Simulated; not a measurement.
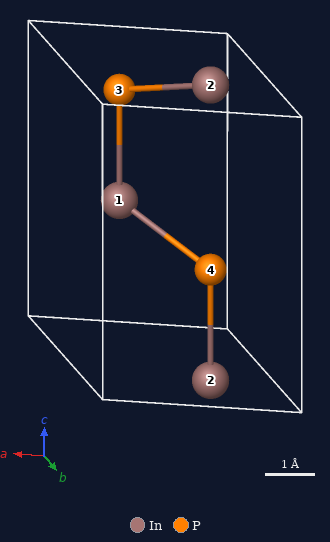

The input geometry (ball-and-stick view of the cell of the calculation, seen at an oblique angle; atoms are numbered from 1 in the order of the input). Near neighbours in the crystal (not all of them lie inside the picture): In has 4 P at 2.55 to 2.56 Å; P has 4 In at 2.55 to 2.56 Å.

# InP: single-point calculation

System: InP (P6₃mc, 4 atoms in the cell).
Method: DFT PBEsol, scalar-relativistic, plane waves, PAW, no spin polarisation.

The structure derives from a Materials Project entry. Figures and captions count atoms from 1; the log counts them from 0 in places.

**The input**
```yaml
crystal:
  lattice:
    - [4.1681106533, 0.0, 0.0]
    - [-2.0840553266, 3.6096897115, 0.0]
    - [0.0, 0.0, 6.83999007]
  atoms:
    - { symbol: In, position: [0.66666667, 0.33333333, 0.50019625] }
    - { symbol: In, position: [0.33333333, 0.66666667, 0.00019625] }
    - { symbol: P, position: [0.66666667, 0.33333333, 0.87480475] }
    - { symbol: P, position: [0.33333333, 0.66666667, 0.37480475] }
basis:
  ecutwfc: 420
kpoints:
  mp_grid: { grid: [6, 6, 4] }
hamiltonian:
  xc: pbesol
scf:
  occupations: { method: gaussian, width: 0.1 }
output:
  forces: true
  stress: true
  eigenvalues: true
```

Run on 1 thread of AMD EPYC (Zen 5), 32 GiB of memory available, shared host.

Command:
```bash
dft run input.yaml --threads 1 --pin off --max-ram 2560MiB --backend cpu --events-out ev --progress --plain --runs-dir out
```

**Log**
```
Engine: dft, x86_64-unknown-linux-gnu
Pseudopotentials: kind: paw
Pseudopotential: In, paw, valence charge 13, recommended cutoff 420 eV (normal), In.paw
Pseudopotential: P, paw, valence charge 5, recommended cutoff 420 eV (normal), P.paw
Functional definition: PBEsol
  exchange = pbesol_x
  correlation = pbesol_c
Crystal: 4 atoms, lattice volume = 102.912 Å³
Basis set: ecut = 420 eV, 1985 PW (Γ), exchange–correlation on 60×60×96 points (8 copies of the dense FFT grid, shifted against one another)
Bands: 22, of which v1, the nominal top of the filled ones, is band 18 counted from 1 (17 counted from 0)
Symmetry: 12 space group operations
Space group: P63mc (ITA 186), of the structure as read, at distance tolerance 4.7e-5 Å
k-points: 21 of 144 (time reversal used)
Non-local potential: In, projectors of the file, l = 0: 2, l = 1: 2, l = 2: 2, l = 3: 2
Non-local potential: P, projectors of the file, l = 0: 2, l = 1: 2, l = 2: 2
PAW form: soft (Blöchl's): semilocal exchange-correlation on the pseudo side does not see the compensation charge
PAW frozen core: In, regenerated for the run's functional, and the local potential with it (the file was generated under x = pbe(κ = 0.804, μ = 0.2195149727645171), c = pbe(β = 0.06672455060314922))
PAW frozen core: P, regenerated for the run's functional, and the local potential with it (the file was generated under x = pbe(κ = 0.804, μ = 0.2195149727645171), c = pbe(β = 0.06672455060314922))
PAW one-centre angular grid: In, 590 points (default); XC on 64 Gauss nodes
PAW one-centre angular grid: P, 110 points (default); XC on 64 Gauss nodes
Initial density: superposition of atomic densities (neutral atoms: chi_scale 0, normalization atom), corrected by the library's trained network
Initial wavefunctions: pseudopotential atomic-orbital guess
Functional: x = pbesol(κ = 0.804, μ = 0.12345679012345678), c = pbesol(β = 0.046)
SCF iter   1: F=—  HF=-12531.716263 eV  |F-HF|=—  |Δ(HF+E_count)|=         —  Δρ=5.28e-3  dr2=4.83e-2  ethr=1.77e-3  ⟨swp⟩=6.7  Hψ=2457  notcnv=0
preconditioner: auto → Resta (q_TF=auto, 2.290 Å⁻¹)  ε∞=3.8  [insulator: Δε(μ)=0.516 eV  Ē_g=13.116 eV  σ=0.100 eV  W_gap=1.00  n_scr=22 (ndim 8)  ℏωp=22.0 eV  f_vac=0.034  D(μ)=0.00/eV (n_scr^D=0)  ε∞_Penn≈3.8]
SCF iter   2: F=—  HF=-12531.699350 eV  |F-HF|=—  |Δ(HF+E_count)|=   1.69e-2  Δρ=2.21e-3  dr2=7.76e-3  ethr=1.34e-4  ⟨swp⟩=2.1  Hψ=759  notcnv=0
SCF iter   3: F=—  HF=-12531.697348 eV  |F-HF|=—  |Δ(HF+E_count)|=   2.00e-3  Δρ=5.29e-4  dr2=3.69e-4  ethr=2.16e-5  ⟨swp⟩=3.0  Hψ=885  notcnv=0
SCF iter   4: F=—  HF=-12531.697423 eV  |F-HF|=—  |Δ(HF+E_count)|=   7.56e-5  Δρ=2.02e-4  dr2=8.08e-5  ethr=1.03e-6  ⟨swp⟩=3.0  Hψ=848  notcnv=0
SCF iter   5: F=—  HF=-12531.697478 eV  |F-HF|=—  |Δ(HF+E_count)|=   5.49e-5  Δρ=4.99e-5  dr2=3.81e-6  ethr=2.24e-7  ⟨swp⟩=2.0  Hψ=634  notcnv=0
SCF iter   6: F=—  HF=-12531.697483 eV  |F-HF|=—  |Δ(HF+E_count)|=   4.58e-6  Δρ=9.13e-6  dr2=1.36e-7  ethr=1.06e-8  ⟨swp⟩=2.1  Hψ=799  notcnv=0
SCF iter   7: F=-12531.697483 eV  HF=-12531.697483 eV  |F-HF|=2.34e-9  |Δ(HF+E_count)|=   2.89e-7  Δρ=3.37e-6  dr2=1.12e-8  ethr=2.78e-10  ⟨swp⟩=7.9  Hψ=2257  notcnv=0
SCF 1 converged in 7 iterations: F = -12531.697483 eV  dr2 = 1.12e-8
  greatest PAW one-centre occupation: 0.981 electrons in one spin orbital (limit 2), on the In atom at site 0 (counted from 0), in its partial waves of l = 2
```

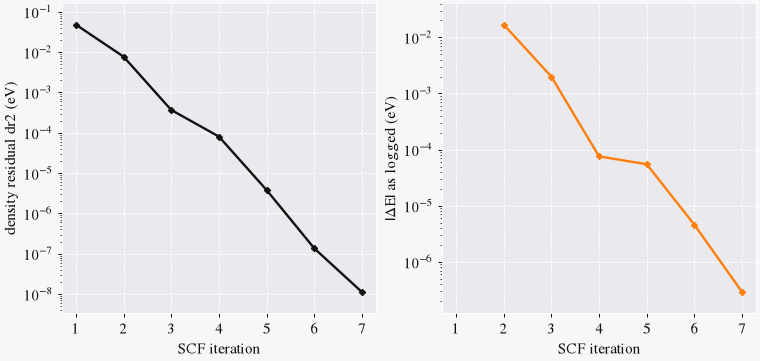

Convergence of the self-consistent field: density residual dr2 and size of the energy change against the SCF iteration. The residual falls at every step.

```
SCF converged after 7 iterations
Free energy (F): -12531.697483 eV
Harris-Foulkes:  -12531.697483 eV  (|F-HF|=2.34e-9)
Internal energy: -12531.697483 eV  (E = F + TS)
E sigma→0 (E₀):  -12531.697483 eV
Entropy (-TS):   -0.000000 eV (-0.000 meV/atom)
Fermi energy:    6.950295 eV
--- Per-component energies (eV) ---
  E_band       = -115.872054
  E_kinetic    = 626.007520
  E_local      = -2829.647242  (includes V_loc(G=0)·N_el)
  E_nonlocal   = 805.478773
  E_hartree    = 1112.819633
  E_xc         = -547.659766
  E_vxc        = -319.603027  (∫ρ·V_xc dr)
  E_paw        = -9278.169499  (= ΣΔE_a)
  E_vpaw       = -623.742534  (= ΣTr[D̂ρ^β])
  E_aug_tail   = 0.000057  (compensation charges beyond the density's cutoff)
  E_ewald      = -2421.090957
  E_core_change = 0.563997  (= ΣΔE_core)
  E_smearing   = -0.000000  (= −TS)
  E_closure    = -0.000000  (closes the sum)
  Σ components = -12531.697483   (vs F -12531.697483, Δ=0.00e0)
--- Forces (eV/Å), atoms counted from 1 ---
  atom   1  In     0.00000000     0.00000000    -0.00135913
  atom   2  In     0.00000000    -0.00000000    -0.00135913
  atom   3  P      0.00000000     0.00000000     0.00135704
  atom   4  P     -0.00000000    -0.00000000     0.00135704
  max |Σ_I F_I| component: 4.18e-6 eV/Å
--- Stress (GPa, compression-positive) ---
       -0.866462      -0.000000       0.000000
       -0.000000      -0.866462       0.000000
        0.000000      -0.000000      -0.936644
  P = ⅓ Tr σ = -0.8899 GPa (-8.899 kbar)
--- Band table (eV; the first three rows and the last of 21) ---
  k-point 0: bands = ["-7.6127", "-7.4998", "-7.4930", "-7.4930", "-7.4717", "-7.4717", "-7.3711", "-7.3711", "-7.3389", "-7.3389", "-4.7839", "-3.1002", "0.9321", "5.6470", "5.6470", "6.5580", "6.6651", "6.6651", "7.2238", "7.7601", "10.5377", "10.5377"]
  k-point 1: bands = ["-7.5965", "-7.5168", "-7.4906", "-7.4906", "-7.4755", "-7.4755", "-7.3657", "-7.3657", "-7.3429", "-7.3429", "-4.6112", "-3.4728", "1.6139", "5.0008", "5.7730", "5.7730", "6.4862", "6.4862", "7.9206", "8.3359", "10.6925", "10.6951"]
  k-point 2: bands = ["-7.5570", "-7.5570", "-7.4838", "-7.4838", "-7.4838", "-7.4838", "-7.3536", "-7.3536", "-7.3536", "-7.3536", "-4.1259", "-4.1259", "3.1576", "3.1576", "6.1042", "6.1042", "6.1042", "6.1042", "8.3346", "8.3346", "11.1323", "11.1323"]
  k-point 20: bands = ["-7.6335", "-7.6335", "-7.4413", "-7.4413", "-7.4357", "-7.4357", "-7.3601", "-7.3601", "-7.3565", "-7.3565", "-2.5839", "-2.5839", "0.9937", "0.9937", "3.4402", "3.4402", "5.2237", "5.2237", "9.0921", "9.0921", "11.2180", "11.2180"]
```

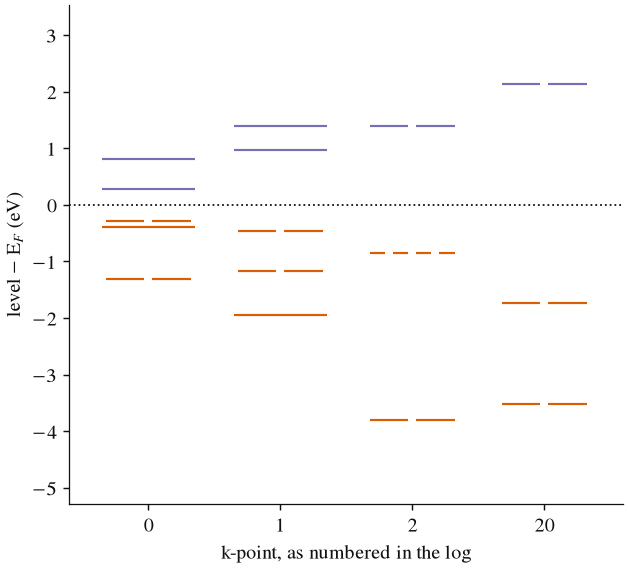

Kohn–Sham levels near the Fermi level (dotted) at the few k-points that the log prints; levels within 0.02 eV of each other stand side by side. Among these points the highest filled and lowest empty levels are 0.56 eV apart, which is the gap on the mesh.

**Results in brief**

| quantity | value |
| --- | --- |
| outcome | converged |
| space group (tolerance 0.01 Å) | P6₃mc (186) |
| electrons treated | 36 |
| free energy | −12531.6975 eV |
| Fermi energy | 6.950 eV |
| gap on the k-point mesh | 0.56 eV |
| pressure | −0.89 GPa |
| largest force (length of the vector) | 0.001 eV/Å |
| wall time | 1.5 s |
| peak memory | 0.38 GiB |
